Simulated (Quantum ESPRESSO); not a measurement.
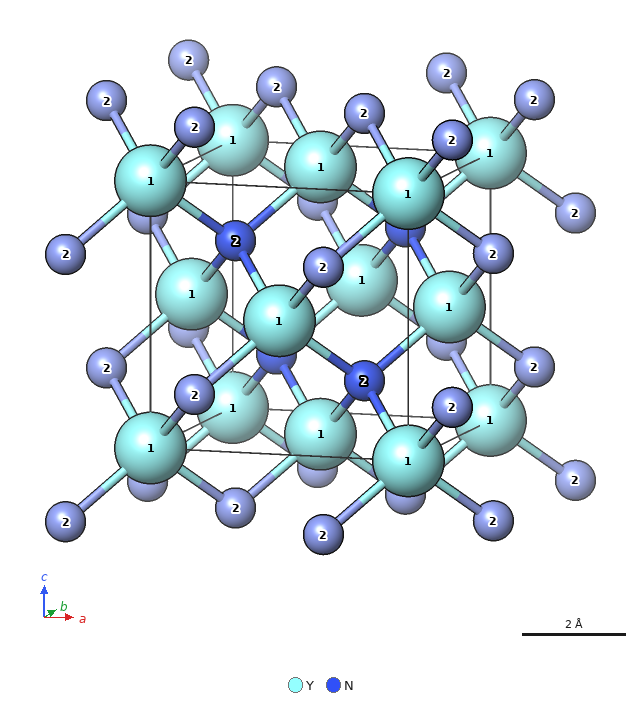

*The input geometry (ball-and-stick view of the cell 4 times as large as that of the calculation, set on its symmetry axes, seen slightly off an axis; neighbours outside the cell are drawn fainter; atoms are numbered from 1 in the order of the input).*

## Band-structure run, with input and output: YN (part 1 of 2)

The run: band-structure run of YN (F-43m, 2 atoms in the cell). Method and program: Kohn-Sham DFT of a periodic cell, PBE, spin-orbit coupling, PseudoDojo 0.4 FR PBE standard, no spin polarisation (Quantum ESPRESSO 7.5).

The structure derives from a Materials Project entry.

**Input file**
```
&CONTROL
  calculation = 'scf'
  prefix = 'pwscf'
  outdir = './tmp'
  pseudo_dir = './pseudo'
  tprnfor = .true.
  tstress = .true.
  disk_io = 'low'
/
&SYSTEM
  ibrav = 0
  nat = 2
  ntyp = 2
  ecutwfc = 84
  nbnd = 28
  occupations = 'smearing'
  smearing = 'fd'
  degauss = 0.00367493
  noncolin = .true.
  lspinorb = .true.
/
&ELECTRONS
  conv_thr = 4d-10
  electron_maxstep = 120
  mixing_beta = 0.5
/
ATOMIC_SPECIES
Y     88.9058 Y.upf
N     14.0070 N.upf
CELL_PARAMETERS bohr
   0.0000000000    5.0039815499    5.0039815499
   5.0039815499    0.0000000000    5.0039815499
   5.0039815499    5.0039815499    0.0000000000
ATOMIC_POSITIONS bohr
Y      0.0000000000    0.0000000000    0.0000000000
N      2.5019907750    2.5019907750    2.5019907750
K_POINTS automatic
9 9 9 0 0 0
```

**File bands.in**
```
&CONTROL
  calculation = 'bands'
  prefix = 'pwscf'
  outdir = './tmp'
  pseudo_dir = './pseudo'
  disk_io = 'low'
  verbosity = 'high'
/
&SYSTEM
  ibrav = 0
  nat = 2
  ntyp = 2
  ecutwfc = 84
  nbnd = 28
  occupations = 'smearing'
  smearing = 'fd'
  degauss = 0.00367493
  noncolin = .true.
  lspinorb = .true.
/
&ELECTRONS
  conv_thr = 1d-08
  electron_maxstep = 120
  mixing_beta = 0.5
  diago_full_acc = .true.
  startingwfc = 'random'
/
ATOMIC_SPECIES
Y     88.9058 Y.upf
N     14.0070 N.upf
CELL_PARAMETERS bohr
   0.0000000000    5.0039815499    5.0039815499
   5.0039815499    0.0000000000    5.0039815499
   5.0039815499    5.0039815499    0.0000000000
ATOMIC_POSITIONS bohr
Y      0.0000000000    0.0000000000    0.0000000000
N      2.5019907750    2.5019907750    2.5019907750
K_POINTS crystal
60
 0.0000000000  0.0000000000  0.0000000000 1
 0.0625000000  0.0000000000  0.0625000000 1
 0.1250000000  0.0000000000  0.1250000000 1
 0.1875000000  0.0000000000  0.1875000000 1
 0.2500000000  0.0000000000  0.2500000000 1
 0.3125000000  0.0000000000  0.3125000000 1
 0.3750000000  0.0000000000  0.3750000000 1
 0.4375000000  0.0000000000  0.4375000000 1
 0.5000000000  0.0000000000  0.5000000000 1
 0.5000000000  0.0625000000  0.5625000000 1
 0.5000000000  0.1250000000  0.6250000000 1
 0.5000000000  0.1875000000  0.6875000000 1
 0.5000000000  0.2500000000  0.7500000000 1
 0.4375000000  0.3125000000  0.7500000000 1
 0.3750000000  0.3750000000  0.7500000000 1
 0.3375000000  0.3375000000  0.6750000000 1
 0.3000000000  0.3000000000  0.6000000000 1
 0.2625000000  0.2625000000  0.5250000000 1
 0.2250000000  0.2250000000  0.4500000000 1
 0.1875000000  0.1875000000  0.3750000000 1
 0.1500000000  0.1500000000  0.3000000000 1
 0.1125000000  0.1125000000  0.2250000000 1
 0.0750000000  0.0750000000  0.1500000000 1
 0.0375000000  0.0375000000  0.0750000000 1
 0.0000000000  0.0000000000  0.0000000000 1
 0.0625000000  0.0625000000  0.0625000000 1
 0.1250000000  0.1250000000  0.1250000000 1
 0.1875000000  0.1875000000  0.1875000000 1
 0.2500000000  0.2500000000  0.2500000000 1
 0.3125000000  0.3125000000  0.3125000000 1
 0.3750000000  0.3750000000  0.3750000000 1
 0.4375000000  0.4375000000  0.4375000000 1
 0.5000000000  0.5000000000  0.5000000000 1
 0.5250000000  0.4500000000  0.5250000000 1
 0.5500000000  0.4000000000  0.5500000000 1
 0.5750000000  0.3500000000  0.5750000000 1
 0.6000000000  0.3000000000  0.6000000000 1
 0.6250000000  0.2500000000  0.6250000000 1
 0.5833333333  0.2500000000  0.6666666667 1
 0.5416666667  0.2500000000  0.7083333333 1
 0.5000000000  0.2500000000  0.7500000000 1
 0.5000000000  0.2857142857  0.7142857143 1
 0.5000000000  0.3214285714  0.6785714286 1
 0.5000000000  0.3571428571  0.6428571429 1
 0.5000000000  0.3928571429  0.6071428571 1
 0.5000000000  0.4285714286  0.5714285714 1
 0.5000000000  0.4642857143  0.5357142857 1
 0.5000000000  0.5000000000  0.5000000000 1
 0.4821428571  0.4821428571  0.5357142857 1
 0.4642857143  0.4642857143  0.5714285714 1
 0.4464285714  0.4464285714  0.6071428571 1
 0.4285714286  0.4285714286  0.6428571429 1
 0.4107142857  0.4107142857  0.6785714286 1
 0.3928571429  0.3928571429  0.7142857143 1
 0.3750000000  0.3750000000  0.7500000000 1
 0.6250000000  0.2500000000  0.6250000000 1
 0.5937500000  0.1875000000  0.5937500000 1
 0.5625000000  0.1250000000  0.5625000000 1
 0.5312500000  0.0625000000  0.5312500000 1
 0.5000000000  0.0000000000  0.5000000000 1
```

Launch command:
```bash
OMP_NUM_THREADS=1 pw.x -in pw.in > pw.out
OMP_NUM_THREADS=1 pw.x -in bands.in > bands.out
```

**What the program printed**
```
This program is part of the open-source Quantum ESPRESSO suite
     for quantum simulation of materials; please cite
         "P. Giannozzi et al., J. Phys.:Condens. Matter 21 395502 (2009);
         "P. Giannozzi et al., J. Phys.:Condens. Matter 29 465901 (2017);
         "P. Giannozzi et al., J. Chem. Phys. 152 154105 (2020);
          URL
     in publications or presentations arising from this work. More details at

     Message from routine setup:
     using ibrav=0 with symmetry is DISCOURAGED, use correct ibrav instead

     G-vector sticks info
     --------------------
     sticks:   dense  smooth     PW     G-vecs:    dense   smooth      PW
     Sum        1159    1159    349                26229    26229    4279

     Using Slab Decomposition

     bravais-lattice index     =            0
     lattice parameter (alat)  =       7.0767  a.u.
     unit-cell volume          =     250.5977 (a.u.)^3
     number of atoms/cell      =            2
     number of atomic types    =            2
     number of electrons       =        16.00
     number of Kohn-Sham states=           28
     kinetic-energy cutoff     =      84.0000  Ry
     charge density cutoff     =     336.0000  Ry
     scf convergence threshold =      4.0E-10
     mixing beta               =       0.5000
     number of iterations used =            8  plain     mixing
     Exchange-correlation= PBE
                           (   1   4   3   4   0   0   0)
     Non magnetic calculation with spin-orbit

     celldm(1)=   7.076699  celldm(2)=   0.000000  celldm(3)=   0.000000
     celldm(4)=   0.000000  celldm(5)=   0.000000  celldm(6)=   0.000000

     crystal axes: (cart. coord. in units of alat)
               a(1) = (   0.000000   0.707107   0.707107 )
               a(2) = (   0.707107   0.000000   0.707107 )
               a(3) = (   0.707107   0.707107   0.000000 )

     reciprocal axes: (cart. coord. in units 2 pi/alat)
               b(1) = ( -0.707107  0.707107  0.707107 )
               b(2) = (  0.707107 -0.707107  0.707107 )
               b(3) = (  0.707107  0.707107 -0.707107 )

     PseudoPot. # 1 for Y  read from file:
     Y.upf
     Pseudo is Norm-conserving + core correction, Zval = 11.0
     Generated using ONCVPSP code by D. R. Hamann
     Using radial grid of 1766 points, 10 beta functions with:
                l(1) =   0
                l(2) =   0
                l(3) =   1
                l(4) =   1
                l(5) =   1
                l(6) =   1
                l(7) =   2
                l(8) =   2
                l(9) =   2
               l(10) =   2

     PseudoPot. # 2 for N  read from file:
     N.upf
     Pseudo is Norm-conserving + core correction, Zval =  5.0
     Generated using ONCVPSP code by D. R. Hamann
     Using radial grid of 1058 points,  6 beta functions with:
                l(1) =   0
                l(2) =   0
                l(3) =   1
                l(4) =   1
                l(5) =   1
                l(6) =   1

     atomic species   valence    mass     pseudopotential
     Y                11.00    88.90580     Y ( 1.00)
     N                 5.00    14.00700     N ( 1.00)

     24 Sym. Ops. (no inversion) found

   Cartesian axes

     site n.     atom                  positions (alat units)
         1        Y      tau(   1) = (   0.0000000   0.0000000   0.0000000  )
         2        N      tau(   2) = (   0.3535534   0.3535534   0.3535534  )

     number of k points=    35  Fermi-Dirac smearing, width (Ry)=  0.0037
                       cart. coord. in units 2pi/alat
        k(    1) = (   0.0000000   0.0000000   0.0000000), wk =   0.0013717
        k(    2) = (   0.0785674   0.0785674  -0.0785674), wk =   0.0109739
        k(    3) = (   0.1571348   0.1571348  -0.1571348), wk =   0.0109739
        k(    4) = (   0.2357023   0.2357023  -0.2357023), wk =   0.0109739
        k(    5) = (   0.3142697   0.3142697  -0.3142697), wk =   0.0109739
        k(    6) = (   0.1571348   0.0000000  -0.0000000), wk =   0.0082305
        k(    7) = (   0.2357023   0.0785674  -0.0785674), wk =   0.0329218
        k(    8) = (   0.3142697   0.1571348  -0.1571348), wk =   0.0329218
        k(    9) = (   0.3928371   0.2357023  -0.2357023), wk =   0.0329218
        k(   10) = (  -0.2357023  -0.3928371   0.3928371), wk =   0.0329218
        k(   11) = (  -0.1571348  -0.3142697   0.3142697), wk =   0.0329218
        k(   12) = (  -0.0785674  -0.2357023   0.2357023), wk =   0.0329218
        k(   13) = (  -0.0000000  -0.1571348   0.1571348), wk =   0.0164609
        k(   14) = (   0.3142697   0.0000000  -0.0000000), wk =   0.0082305
        k(   15) = (   0.3928371   0.0785674  -0.0785674), wk =   0.0329218
        k(   16) = (   0.4714045   0.1571348  -0.1571348), wk =   0.0329218
        k(   17) = (  -0.1571348  -0.4714045   0.4714045), wk =   0.0329218
        k(   18) = (  -0.0785674  -0.3928371   0.3928371), wk =   0.0329218
        k(   19) = (  -0.0000000  -0.3142697   0.3142697), wk =   0.0164609
        k(   20) = (   0.4714045   0.0000000  -0.0000000), wk =   0.0082305
        k(   21) = (   0.5499719   0.0785674  -0.0785674), wk =   0.0329218
        k(   22) = (  -0.0785674  -0.5499719   0.5499719), wk =   0.0329218
        k(   23) = (  -0.0000000  -0.4714045   0.4714045), wk =   0.0164609
        k(   24) = (   0.6285394   0.0000000  -0.0000000), wk =   0.0082305
        k(   25) = (  -0.0000000  -0.6285394   0.6285394), wk =   0.0164609
        k(   26) = (   0.3142697   0.1571348  -0.0000000), wk =   0.0329218
        k(   27) = (   0.3928371   0.2357023  -0.0785674), wk =   0.0658436
        k(   28) = (  -0.2357023  -0.3928371   0.5499719), wk =   0.0658436
        k(   29) = (   0.4714045   0.1571348  -0.0000000), wk =   0.0329218
        k(   30) = (  -0.1571348  -0.4714045   0.6285394), wk =   0.0658436
        k(   31) = (  -0.0785674  -0.3928371   0.5499719), wk =   0.0658436
        k(   32) = (  -0.0000000  -0.3142697   0.4714045), wk =   0.0329218
        k(   33) = (  -0.0785674  -0.5499719   0.7071068), wk =   0.0329218
        k(   34) = (  -0.0000000  -0.4714045   0.6285394), wk =   0.0329218
        k(   35) = (  -0.0785674  -0.3928371   0.7071068), wk =   0.0329218

     Dense  grid:    26229 G-vectors     FFT dimensions: (  45,  45,  45)

     Initial potential from superposition of free atoms

     starting charge      15.9955, renormalised to      16.0000
     Starting wfcs are   28 randomized atomic wfcs

     Self-consistent Calculation

     iteration #  1     ecut=    84.00 Ry     beta= 0.50
     Davidson diagonalization with overlap
     ethr =  1.00E-02,  avg # of iterations =  3.3

     total energy              =    -102.13491947 Ry
     estimated scf accuracy    <       1.09423096 Ry

     iteration #  2     ecut=    84.00 Ry     beta= 0.50
     Davidson diagonalization with overlap
     ethr =  6.84E-03,  avg # of iterations =  2.0

     total energy              =    -102.37826772 Ry
     estimated scf accuracy    <       0.97963632 Ry

     iteration #  3     ecut=    84.00 Ry     beta= 0.50
     Davidson diagonalization with overlap
     ethr =  6.12E-03,  avg # of iterations =  1.5

     total energy              =    -102.55599319 Ry
     estimated scf accuracy    <       0.01598384 Ry

     iteration #  4     ecut=    84.00 Ry     beta= 0.50
     Davidson diagonalization with overlap
     ethr =  9.99E-05,  avg # of iterations =  3.0

     total energy              =    -102.55849522 Ry
     estimated scf accuracy    <       0.00241829 Ry

     iteration #  5     ecut=    84.00 Ry     beta= 0.50
     Davidson diagonalization with overlap
     ethr =  1.51E-05,  avg # of iterations =  2.7

     total energy              =    -102.55878991 Ry
     estimated scf accuracy    <       0.00009373 Ry

     iteration #  6     ecut=    84.00 Ry     beta= 0.50
     Davidson diagonalization with overlap
     ethr =  5.86E-07,  avg # of iterations =  2.8

     total energy              =    -102.55881690 Ry
     estimated scf accuracy    <       0.00002379 Ry

     iteration #  7     ecut=    84.00 Ry     beta= 0.50
     Davidson diagonalization with overlap
     ethr =  1.49E-07,  avg # of iterations =  1.2

     total energy              =    -102.55881758 Ry
     estimated scf accuracy    <       0.00000247 Ry

     iteration #  8     ecut=    84.00 Ry     beta= 0.50
     Davidson diagonalization with overlap
     ethr =  1.55E-08,  avg # of iterations =  2.0

     total energy              =    -102.55881823 Ry
     estimated scf accuracy    <       0.00000019 Ry

     iteration #  9     ecut=    84.00 Ry     beta= 0.50
     Davidson diagonalization with overlap
     ethr =  1.19E-09,  avg # of iterations =  2.0

     total energy              =    -102.55881826 Ry
     estimated scf accuracy    <          1.6E-09 Ry

     iteration # 10     ecut=    84.00 Ry     beta= 0.50
     Davidson diagonalization with overlap
     ethr =  9.96E-12,  avg # of iterations =  3.1

     End of self-consistent calculation

          k = 0.0000 0.0000 0.0000 (  3287 PWs)   bands (ev):

   -31.9306 -31.9306 -12.8066 -12.8066 -11.3580 -11.3580 -11.3580 -11.3580
    -3.3974  -3.3974   6.8851   6.8851   6.8924   6.8924   6.8924   6.8924
    10.4392  10.4392  13.8111  13.8111  13.8111  13.8111  16.8750  16.8750
    16.8750  16.8750  16.9104  16.9104

          k = 0.0786 0.0786-0.0786 (  3260 PWs)   bands (ev):

   -31.9249 -31.9249 -12.8345 -12.8345 -11.4181 -11.4181 -11.3673 -11.3673
    -3.2930  -3.2930   6.6970   6.6970   6.9574   6.9574   6.9621   6.9657
    10.9891  10.9891  13.6116  13.6272  13.6272  13.6447  16.6091  16.6091
    17.1002  17.1451  17.1451  17.1471

          k = 0.1571 0.1571-0.1571 (  3275 PWs)   bands (ev):

   -31.9104 -31.9104 -12.9094 -12.9094 -11.5575 -11.5575 -11.3905 -11.3905
    -3.0503  -3.0503   6.4902   6.4902   7.1210   7.1210   7.1280   7.1339
    12.0772  12.0772  13.3986  13.4168  13.4168  13.4452  16.1102  16.1102
    17.3112  17.3530  17.3530  17.3796
```

Timing: the PBE band structure with spin-orbit coupling behind this (2 atoms in its input) took 5.9 min (wall time) on one thread of Arm Neoverse V1. The host was shared, so the time is rough.
